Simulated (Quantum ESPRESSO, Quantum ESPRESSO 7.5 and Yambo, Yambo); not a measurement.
# ZnSe (Stilleite): Bethe-Salpeter spectra with Yambo

Wanted: excitons and ε₂ of ZnSe (Stilleite), with cost.

Program: Quantum ESPRESSO 7.5 and Yambo 5.3.0. Level of theory: PBE and many-body steps on it, plane waves. Results are calculated unless marked as measured.

**1. Starting point**

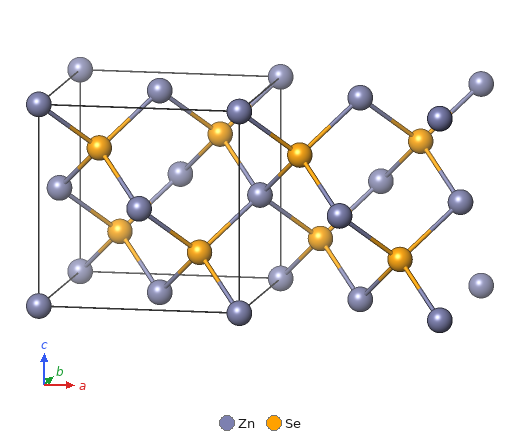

The starting structure, seen slightly off an axis (zinc blue, selenium orange). 2×1×1 cells are drawn. This picture shows the conventional cell, with its axes. Bonds to atoms that aren't drawn are left out. Some periodic images of atoms are drawn too.

The cell and positions come from the Crystallography Open Database and are kept as given unless a step says otherwise.

**2. Empty states on the mesh, 4×4×4 mesh, 125 bands**

This step: Quantum ESPRESSO 7.5; DFT, PBE, plane waves, norm-conserving pseudopotentials.

The sums over transitions need many empty states on a uniform mesh; this step solves for them.

pw.in

```
&control
  calculation = 'nscf'
  prefix = 'x'
  outdir = 'o'
  pseudo_dir = 'pseudo'
/
&system
  ibrav = 0
  nat = 2
  ntyp = 2
  ecutwfc = 104.0
  nbnd = 125
  force_symmorphic = .true.
/
&electrons
  conv_thr = 1e-9
  electron_maxstep = 80
  diago_full_acc = .true.
  diago_thr_init = 5e-6
/
ATOMIC_SPECIES
  Zn 65.38 Zn.upf
  Se 78.971 Se.upf
CELL_PARAMETERS angstrom
  -0.0000000000 2.8338000000 2.8338000000
  2.8338000000 -0.0000000000 2.8338000000
  2.8338000000 2.8338000000 0.0000000000
ATOMIC_POSITIONS crystal
  Zn 0.0000000000 0.0000000000 0.0000000000
  Se 0.2500000000 0.2500000000 0.2500000000
K_POINTS automatic
  4 4 4 0 0 0
```

Command:

```sh
$ OMP_NUM_THREADS=1 mpirun -n 8 pw.x -nk 4 -in pw.in > pw.out
```

Output:

```text
Program PWSCF v.7.5 starts

     This program is part of the open-source Quantum ESPRESSO suite
     for quantum simulation of materials; please cite
         "P. Giannozzi et al., J. Phys.:Condens. Matter 21 395502 (2009);
         "P. Giannozzi et al., J. Phys.:Condens. Matter 29 465901 (2017);
         "P. Giannozzi et al., J. Chem. Phys. 152 154105 (2020);
     in publications or presentations arising from this work. More details at

     Atomic positions and unit cell read from directory:
     o/x.save/

     Message from routine setup:
[...]
66.8190  66.8190  66.8650  68.6406  68.6406  68.7404  68.8674  68.8674
     [... 4 further rows ...]
    95.5763  95.5763  96.3390  96.3390  96.7881  96.7946  96.8405  96.8405
    98.0513  98.0513  98.0984 100.6297 100.6297

          k = 0.3536 0.0000 0.0000 (  5457 PWs)   bands (ev):

     [... further k-points ...]

     highest occupied, lowest unoccupied level (ev):     8.7791   10.0703

     XML data file, pseudopotentials, collected wavefunctions

=------------------------------------------------------------------------------=
   JOB DONE.
=------------------------------------------------------------------------------=
```

Run time: 6.8 s. Hardware: 8 MPI ranks of Arm Neoverse V2, shared host; peak memory 0.61 GiB.

Numbers from this step:

- gap: 1.291 eV
- k of the valence top: 0, 0, 0
- k of the conduction bottom: 0, 0, 0
- least direct gap: 1.291 eV
- k points computed: 8
- lowest point of the top converged band, above the valence top: 88.1296 eV

On this mesh the gap is 1.291 eV.

The density comes from a self-consistent run that is not shown.

**3. Conversion and set-up**

This step: Yambo 5.3.0; conversion and set-up on PBE, plane waves, norm-conserving pseudopotentials.

The states are converted to the many-body program's format and the q mesh is built.

Command:

```sh
$ (cd o/x.save; p2y > p2y.log; mv SAVE ../..); yambo > setup.log
```

Output:

```text
 Yambo, version 5.3.0

 [02] CORE Variables Setup
 =========================

  [02.01] Unit cells
  ==================

  Cell kind             :  FCC
  Atoms in the cell     :  Zn  Se
  number of Zn atoms    :  1
  number of Se atoms    :  1

  List of atomic masses
  Mass of Zn    :  65.38000
  Mass of Se    :  78.97100

  List of atomic coordinates    : [cc]
  Zn1       :  0.000000  0.000000  0.000000  order 1
  Se1       :  2.677553  2.677553  2.677553  order 2

  Alat factors          :  5.355106  5.355106  5.355106 [a.u.]
  Direct lattice volume :  307.1384 [a.u.]
[...]
==========================================

 IBZ Q-points                                      :   8
 BZ  Q-points                                      :   64

 K/Q-points units:
 rlu = crystal or reduced units; cc = cartesian coordinates; iku = interal k-units

 Q [1]          [rlu]:  0.000000  0.000000  0.000000
 Q [2]          [rlu]:  0.33641E-17  0.33641E-17  0.25000
 Q [3]          [rlu]: -0.67283E-17 -0.67283E-17 -0.50000
[...]
Q [7]          [rlu]:  0.12061E-16 -0.50000     -0.50000
 Q [8]          [rlu]:  0.250000 -0.500000 -0.250000

  [03.01] X indexes
  =================

   [03.01.01] Sigma indexes
   ========================

 [06] Game Over & Game summary
```

**4. Screening and self-energy, 4×4×4 mesh, 125 bands, screening to 163.3 eV**

G0W0 replaces the xc potential by the self-energy, built once from these orbitals. Only a window of levels is corrected, while the sums run over the empty bands that the input names.

This step: G0W0 on PBE, plane waves, norm-conserving pseudopotentials.

gw1.in

```
HF_and_locXC
gw0
dyson
ppa
em1d
rim_cut
RandQpts= 1000000
RandGvec= 1 RL
EXXRLvcs= 104 Ry
VXCRLvcs= 416 Ry
Chimod= "HARTREE"
% BndsRnXp
 1 | 125 |
%
NGsBlkXp= 12 Ry
% LongDrXp
 1 | 1 | 1 |
%
% GbndRnge
 1 | 125 |
%
DysSolver= "n"
ExtendOut
PPAPntXp= 27.21138 eV
% QPkrange
 1 | 1 | 21 | 24 |
%
```

Command:

```sh
$ OMP_NUM_THREADS=1 mpirun -n 8 yambo -F gw1.in -J gw1 -C gw1 > gw1.log
```

Output:

```text
 Yambo, version 5.3.0

 [02] CORE Variables Setup
 =========================

  [... cell, symmetries and grids as in the set-up ...]

  [02.05] Energies & Occupations
  ==============================

  [X] === General ===
  [X] Electronic Temperature                        :  0.000000  0.000000 [eV K]
  [X] Bosonic    Temperature                        :  0.000000  0.000000 [eV K]
  [X] Finite Temperature mode                       : no
  [X] El. density                                   :  0.96675E+24 [cm-3]
[...]
Sx RL components                                 :   5601

   QP @ state[ 1 ] K range                          :  1  1
   QP @ state[ 1 ] b range                          :  21  24
   GF energies kind                                 : Perdew, Burke & Ernzerhof(X)+Perdew, Burke & Ernzerhof(C)
   GF WF`s kind                                     : Perdew, Burke & Ernzerhof(X)+Perdew, Burke & Ernzerhof(C)
   Xs energies kind                                 : Perdew, Burke & Ernzerhof(X)+Perdew, Burke & Ernzerhof(C)
   Xs WF`s kind                                     : Perdew, Burke & Ernzerhof(X)+Perdew, Burke & Ernzerhof(C)

 [11] Game Over & Game summary
```

Numbers from this step:

| Item | Value |
| --- | --- |
| G0W0 gap on the points computed | 2.041 eV |
| starting gap on the mesh | 1.291 eV |
| k of the valence top | 0, 0, 0 |
| k of the conduction bottom | 0, 0, 0 |
| least direct G0W0 gap on the computed points | 2.041 eV |

The gap on the mesh goes from 1.29 eV to 2.04 eV, a correction of +0.75 eV.

The gap opens by 0.749 eV; the next steps shift the empty bands rigidly by 0.749 eV. The exciton steps add spin-orbit coupling, which this shift does not hold.

**5. Empty states on the mesh, 4×4×4 mesh, 64 bands**

This step: Quantum ESPRESSO 7.5; DFT, PBE with spin-orbit coupling, plane waves, norm-conserving pseudopotentials.

pw.in: that of step 2 with these lines changed.

```diff
@@ -11,4 +11,6 @@
   ecutwfc = 104.0
-  nbnd = 125
+  nbnd = 64
   force_symmorphic = .true.
+  noncolin = .true.
+  lspinorb = .true.
 /
```

Command:

```sh
$ OMP_NUM_THREADS=1 mpirun -n 8 pw.x -nk 4 -in pw.in > pw.out
```

Output:

```text
[banner, memory and clock lines left out]
Program PWSCF v.7.5 starts

     Atomic positions and unit cell read from directory:
     o/x.save/

     Message from routine setup:
     using ibrav=0 with symmetry is DISCOURAGED, use correct ibrav instead

     bravais-lattice index     =            0
     lattice parameter (alat)  =       7.5733  a.u.
     unit-cell volume          =     307.1384 (a.u.)^3
     number of atoms/cell      =            2
     number of atomic types    =            2
     number of electrons       =        44.00
[...]
k =-0.3536-0.3536 0.3536 (  5480 PWs)   bands (ev):

  -198.3538-198.3538-141.8272-141.8272-135.9557-135.9557-135.9557-135.9557
  -116.4246-116.4246 -72.6620 -72.6620 -69.5972 -69.5972 -69.5972 -69.5972
[...]
15.2056  15.2056  17.3636  17.3636  19.7575  19.7575  21.8774  21.8774
    21.9571  21.9571  23.0135  23.0135  23.3006  23.3006  23.3557  23.3557

          k = 0.3536 0.0000 0.0000 (  5457 PWs)   bands (ev):

     [... further k-points ...]

     highest occupied, lowest unoccupied level (ev):     8.9102   10.0771

     XML data file, pseudopotentials, collected wavefunctions
```

Elapsed: 4.5 s, on 8 MPI ranks; peak memory 0.66 GiB; 36 s of CPU time.

Numbers from this step:

```
gap                                                           : 1.167 eV
k of the valence top                                          : 0, 0, 0
k of the conduction bottom                                    : 0, 0, 0
least direct gap                                              : 1.167 eV
k points computed                                             : 8
lowest point of the top converged band, above the valence top : 12.95 eV
```

On this mesh the gap is 1.167 eV.

The density comes from a self-consistent run that is not shown, made with spin-orbit coupling and fully relativistic files.

**6. Conversion and set-up**

This step: Yambo 5.3.0; conversion and set-up on PBE with spin-orbit coupling, plane waves, norm-conserving pseudopotentials.

Command:

```sh
$ (cd o/x.save; p2y > p2y.log; mv SAVE ../..); yambo > setup.log
```

Output:

```text
 Yambo, version 5.3.0

 [02] CORE Variables Setup
 =========================

  [02.01] Unit cells
  ==================

  Cell kind             :  FCC
  Atoms in the cell     :  Zn  Se
  number of Zn atoms    :  1
  number of Se atoms    :  1

  List of atomic masses
  Mass of Zn    :  65.38000
  Mass of Se    :  78.97100

  List of atomic coordinates    : [cc]
  Zn1       :  0.000000  0.000000  0.000000  order 1
  Se1       :  2.677553  2.677553  2.677553  order 2

  Alat factors          :  5.355106  5.355106  5.355106 [a.u.]
  Direct lattice volume :  307.1384 [a.u.]
[...]
==========================================

 IBZ Q-points                                      :   8
 BZ  Q-points                                      :   64

 K/Q-points units:
 rlu = crystal or reduced units; cc = cartesian coordinates; iku = interal k-units

 Q [1]          [rlu]:  0.000000  0.000000  0.000000
 Q [2]          [rlu]:  0.33641E-17  0.33641E-17  0.25000
 Q [3]          [rlu]: -0.67283E-17 -0.67283E-17 -0.50000
[...]
Q [7]          [rlu]:  0.12061E-16 -0.50000     -0.50000
 Q [8]          [rlu]:  0.250000 -0.500000 -0.250000

  [03.01] X indexes
  =================

   [03.01.01] Sigma indexes
   ========================

 [06] Game Over & Game summary
```

(Continued in part 2 of 3.)

[Paths, hosts, dates, memory and timing lines, banners, echoed tables and standing remarks are left out of the program output.]

[Logs are printed without paths, hosts, clocks, repeated set-up lines and the standing remarks that a program may print on its own settings, such as how far it seeks lower states.]

[Runs of the session that timed out or met a known fault of the program may be left out.]

[Hosts, paths, dates, database ids (printed as entryN), source tags and the programs' standing remarks are cut or masked in the printed files.]
